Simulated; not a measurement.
# Ge_Sr (0) in a 54-atom cell of SrO (Fm-3m), part 2 of 2

Wanted: the geometry of Ge_Sr at charge 0 in SrO (Fm-3m), and the states that it brings. We take a cell of 54 host atoms with 1 Sr taken out and 1 Ge put in.

Plane-wave PAW DFT, r2SCAN; relaxation and single points of a defect supercell.

So far. Step 2 (Relaxing the atoms, r2SCAN): Among the atoms that came to bonding distance: O46–Ge27 2.02 Å (from 2.58); O48–Ge27 2.02 Å (from 2.58); O52–Ge27 2.02 Å (from 2.58).

## Step 3: Levels and charges at this geometry

Level of this step: plane-wave PAW DFT, r2SCAN; single point of a neutral defect supercell on the structure relaxed with r2SCAN; PAW set soft_1.

Defect states can disperse in a cell of this size, so the energy is taken again at a 2×2×2 shifted mesh, on the relaxed structure. This run also reports how far each state near the gap is spread.

The sampling is now a 2×2×2 shifted mesh.

The input, q0.point/input.yaml:

```yaml
crystal:
  checkpoint: "../q0.relax.run"
  host: checkpoint
basis:
  ecutwfc: 500
  xc_grid: 2
hamiltonian:
  xc: r2scan
  pseudopotentials: { kind: paw, paw: { folder: soft_1 } }
kpoints:
  mp_grid: { grid: [2, 2, 2], shift: [0.5, 0.5, 0.5] }
scf:
  occupations: { method: fermi_dirac, width: 0.01 }
  max_iter: 80
output:
  forces: true
  eigenvalues: true
  charged_corrections:
    epsilon: 3.86
    static_epsilon: 21.43
    defect_position: [0.5, 0.5, 0.5]
  eigenstates: { localisation: true }
  populations: true
  band_densities: [{ bands: [v1, v1] }, { bands: [c1, c1] }]
  write_density: true
  write_potential: true
  volumetric_format: npy
  elf: true
checkpoint:
  read: "../q0.relax.run"
  write: "../q0.point.run"
  compress: false
  write_wavefunctions: false
  write_every: 100000
```

On the command line:

```console
$ dft run input.yaml --threads 8 --pin off --max-ram 15073MiB --backend cpu --events-out ev --progress --plain --runs-dir out
```

Numbers of over 12 decimals in the logs are rounded to 6 here.

What it wrote:

```text
[...]
crystal.checkpoint: the structure is that of <dir>, a `relax` run, at its step 11: its result, under r2scan at a charge of 0 e; 54 atoms read, 0 with a starting moment; crystal.structure_sha256 for this input is
[...]
Crystal: 54 atoms, lattice volume = 927.516 Å³
Basis set: ecut = 500 eV, 23505 PW (Γ), exchange–correlation on 160×160×160 points (8 copies of the dense FFT grid, shifted against one another)
Bands: 272, of which v1, the nominal top of the filled ones, is band 218 counted from 1 (217 counted from 0)
Symmetry: 1 space group operations
[...]
k-points: 4 of 8 (time reversal used)
[...]
Stability of the state it starts from, as read at its close in the unpolarized treatment: not read negative (Ritz values of 1 − χ₀K, real part plus size of imaginary part, from 1.0 to 1.3, by its mixing steps under no symmetry)
[...]
SCF iter   6: F=-112174.409143 eV  HF=-112174.409143 eV  |F-HF|=4.71e-9  |Δ(HF+E_count)|=   1.74e-7  Δρ=2.18e-6  dr2=3.14e-8  dr2_τ=5.25e-9  ethr=2.29e-11  ⟨swp⟩=19.8  Hψ=11178  notcnv=0
SCF 1 converged in 6 iterations: F = -112174.409143 eV  dr2 = 3.14e-8
[...]
SCF converged after 6 iterations
Free energy (F): -112174.409143 eV
[...]
Internal energy: -112174.409143 eV  (E = F + TS)
E sigma→0 (E₀):  -112174.409143 eV
Fermi energy:    10.108585 eV
[...]
--- Forces (eV/Å), atoms counted from 1 ---
  atom   1  Sr    -0.00323058     0.00136790     0.00093324
  atom   2  O      0.00248258     0.00005779     0.00030048
  [... 6 atoms left out ...]
  atom   9  Sr     0.00095792    -0.00020299    -0.00054051
  [... 1 atom left out ...]
  atom  11  Sr    -0.00061690     0.00070487    -0.00086640
  [... 3 atoms left out ...]
  atom  15  Sr    -0.00043040    -0.00203462     0.00040255
  [... 11 atoms left out ...]
  atom  27  Ge     0.02548285    -0.02308778    -0.02155623
  [... 2 atoms left out ...]
  atom  30  O     -0.01706105     0.00021997    -0.01984633
  [... 3 atoms left out ...]
  atom  34  O     -0.01807327    -0.01916597     0.00044218
  [... 1 atom left out ...]
  atom  36  O      0.01817792     0.01869156     0.01840751
  [... 9 atoms left out ...]
  atom  46  O     -0.03874863    -0.01810383    -0.01653104
  [... 1 atom left out ...]
  atom  48  O      0.01704748     0.03931712     0.00205693
  [... 3 atoms left out ...]
  atom  52  O      0.01502842     0.00266278     0.03956760
  [... 2 atoms left out ...]
  max |Σ_I F_I| component: 9.93e-3 eV/Å
--- Band table (eV) ---
[...]
[... further k-points left out ...]
--- Löwdin populations: 54 sites ---
  site symbol       q [e]
     0     Sr      8.3321
     1      O      7.3782
  [... 6 atoms left out ...]
     8     Sr      8.3292
  [... 1 atom left out ...]
    10     Sr      8.3290
  [... 3 atoms left out ...]
    14     Sr      8.3290
  [... 11 atoms left out ...]
    26     Ge     13.4915
  [... 2 atoms left out ...]
    29      O      7.3604
  [... 3 atoms left out ...]
    33      O      7.3605
  [... 1 atom left out ...]
    35      O      7.3606
  [... 9 atoms left out ...]
    45      O      7.1261
  [... 1 atom left out ...]
    47      O      7.1262
  [... 3 atoms left out ...]
    51      O      7.1263
  [... 2 atoms left out ...]
  spilling = 0.017413 (of n_electrons = 436.000000)
--- Band densities, each state counted as filled ---
  window                                       electrons  max residual (eV)  cut levels
  bands: [v1, v1]                               2.000000             3.3e-9           0
  bands: [c1, c1]                               2.000000             1.9e-4           0
```

It took 59 s on 8 threads of Arm Neoverse V2, shared host; peak memory 5.9 GiB; 7.7 min of CPU time.

In the SCF lines HF is the Harris–Foulkes energy and dr2 the Hartree energy of the density residual, in eV; the loop may stop once dr2 is under the threshold and the program's other checks hold. Hψ counts applications of the Hamiltonian.

Under r2SCAN at a 2×2×2 shifted mesh the largest force component on this structure is 0.04 eV/Å.

From eigenstates.tsv, first k-point; energies on the run's zero. The participation number counts the atoms that a state is spread over, of 54; bands count from 0.

```csv
spin,band,energy (eV),occupation,participation,largest share on,share
both,212,7.274,2.00,15.7,O30,0.13
both,213,7.291,2.00,22.0,O36,0.08
both,214,7.294,2.00,21.3,O38,0.10
both,215,7.383,2.00,7.9,O30,0.24
both,216,7.388,2.00,7.3,O36,0.32
both,217,8.643,2.00,6.5,Ge27,0.31
both,218,11.764,0.00,47.7,Sr19,0.03
both,219,11.780,0.00,47.0,Sr53,0.03
both,220,11.781,0.00,47.3,Sr49,0.03
both,221,12.202,0.00,44.5,Sr41,0.04
both,222,12.221,0.00,47.0,Sr41,0.04
```

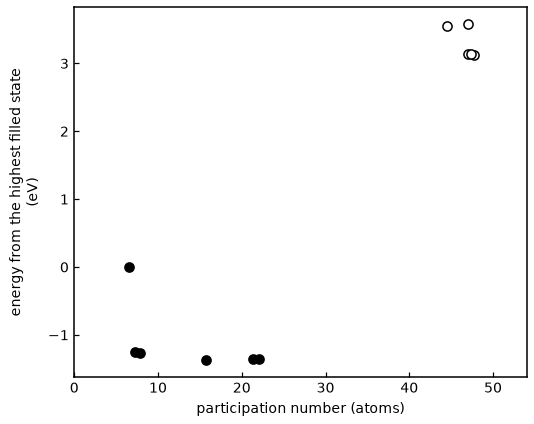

States next to the filling edge at the first k-point: energy against spread. Filled marks are occupied, open marks empty.

Under r2SCAN at the first k-point of a 2×2×2 shifted mesh, the highest filled state is spread over 7 of 54 atoms, and the lowest empty one, 3.12 eV above it, is spread over 48 of 54 atoms.

Valence electrons by atom (Löwdin), nearest atoms first, with the excess over far atoms of the same element, which can also hold differences between inequivalent host sites (the log counts sites from 0):

```csv
atom,distance from the centre (Å),electrons,excess
Ge27,0.50,13.491,-
O48,2.29,7.126,-0.248
O52,2.30,7.126,-0.248
O46,2.30,7.126,-0.248
O30,2.85,7.360,-0.014
O36,2.85,7.361,-0.014
O34,2.86,7.360,-0.014
Sr11,3.53,8.329,-0.002
```

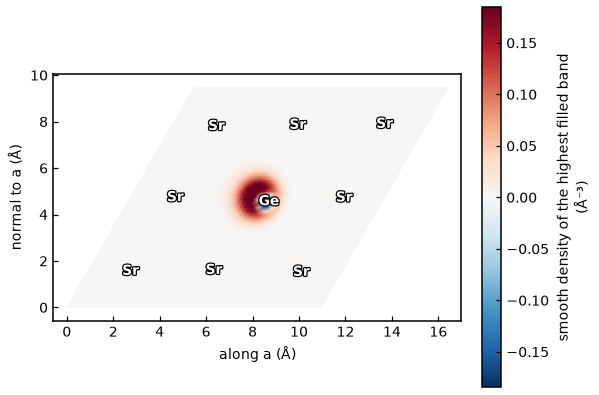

Smooth density of the highest filled band in the ac plane at fractional y = 0.500, through the centre, with atoms of Sr and Ge within 0.45 Å of it.

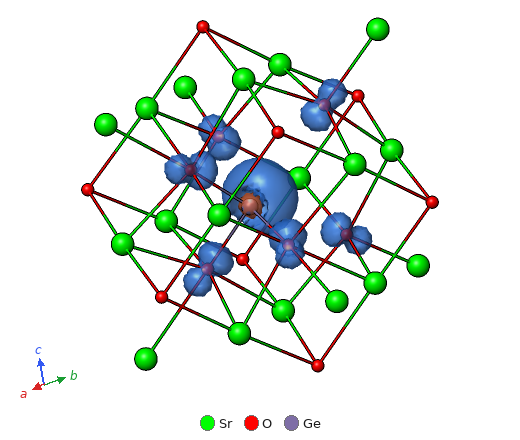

Surfaces of smooth density of the highest filled band = ±0.076 Å⁻³, which hold about 50 % of the integral of its size. The two colours are the two signs. Atoms within 5.5 Å of the centre are drawn.

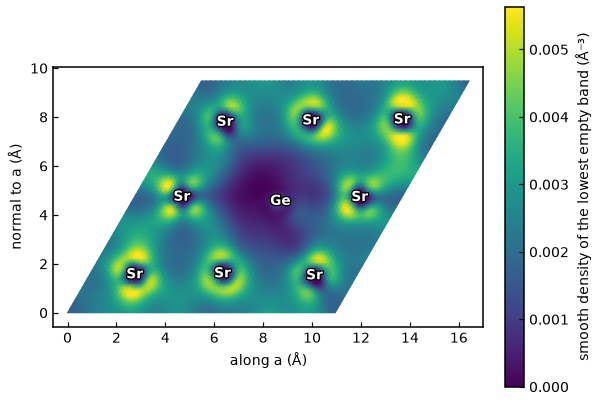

Smooth density of the lowest empty band in the ac plane at fractional y = 0.500, through the centre, with atoms of Sr and Ge within 0.45 Å of it.

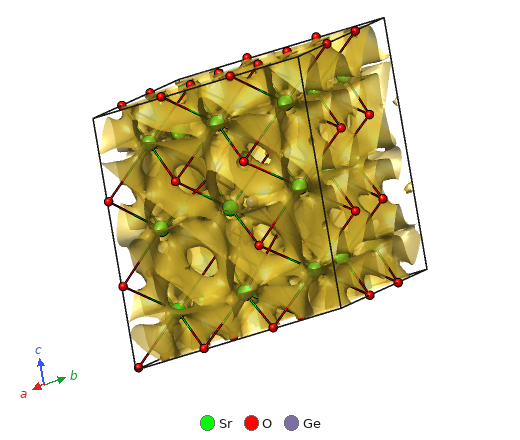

Surface of smooth density of the lowest empty band = 0.0023 Å⁻³, which holds about 70 % of the integral of its size.

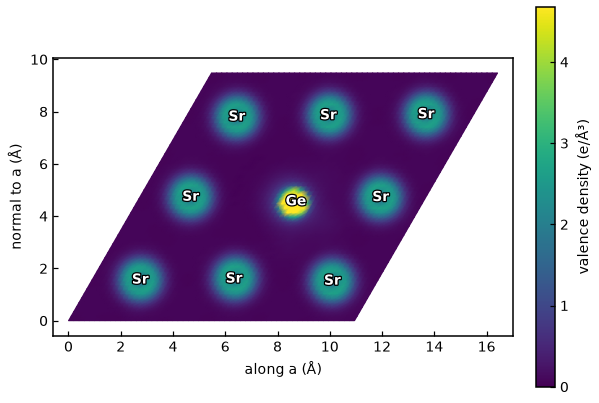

Valence density in the ac plane at fractional y = 0.500, through the centre, with atoms of Sr and Ge within 0.45 Å of it. It is the smooth field of the valence electrons, not physical close to the nuclei.

From the caveats of place-levels on the r2SCAN run of this state at a 2×2×2 shifted mesh, each cut to its opening words:

- charge 0: its alignment with the host at atomic sites is doubtful: the cell is too small to show whether the defect's potential has decayed: take a larger one
- charge 0: the far atoms show a dipole or second moment of the defect's charge, for which the correction takes or leaves out 0.109 eV: further moments aren't read, and [...]

## Step 4: Summary of results

```json
{
  "charge": "0",
  "total moment": "none, the run has no spin polarisation",
  "energy gained in the first finished relaxation of this state as set up": "1.16 eV, from the randomly displaced start",
  "largest displacement from the ideal sites": "0.50 Å",
  "neighbours of Ge27": "O 2.02, O 2.02, O 2.02, O 3.17, O 3.17, O 3.17 Å",
  "move of Ge27 off its site": "0.50 Å",
  "highest filled state at the first k-point": "spread over 7 of 54 atoms",
  "lowest empty state at the first k-point": "3.12 eV above it, spread over 48 of 54 atoms"
}
```

**Reading.** At charge 0 the cell relaxes by 1.16 eV from its start (a figure that depends in part on that start) in its first finished relaxation; after the last one (r2SCAN) atoms stand up to 0.50 Å from the ideal sites; at the first k-point the highest filled state is spread over 7 of 54 atoms and the lowest empty one lies 3.12 eV above it. place-levels (r2SCAN) holds charge 0 at 0 μB, and puts (+1/0) at 1.53 eV and (0/−1) at 3.86 eV above the valence top, with a gap of 3.80 eV. The energy fell by 1.159 eV from the randomly displaced start; against the sites as typed, Ge27 ends farthest off, by 0.50 Å, once the mean shift is taken out. What this leaves open: r2SCAN makes the gap too small and tends to spread out bound carriers.

[Logs are printed without paths, hosts, clocks, repeated set-up lines and the standing remarks that a program may print on its own settings, such as how far it seeks lower states.]

[Hosts, paths, dates, database ids (printed as entryN), source tags and the programs' standing remarks are cut or masked in the printed files.]

[A defect's name tells the site on which it was built; relaxed atoms can leave that site.]

[For some hosts the program warned that the k-mesh of the response run may be too coarse for force constants and the static dielectric constant; such warnings are not shown here.]
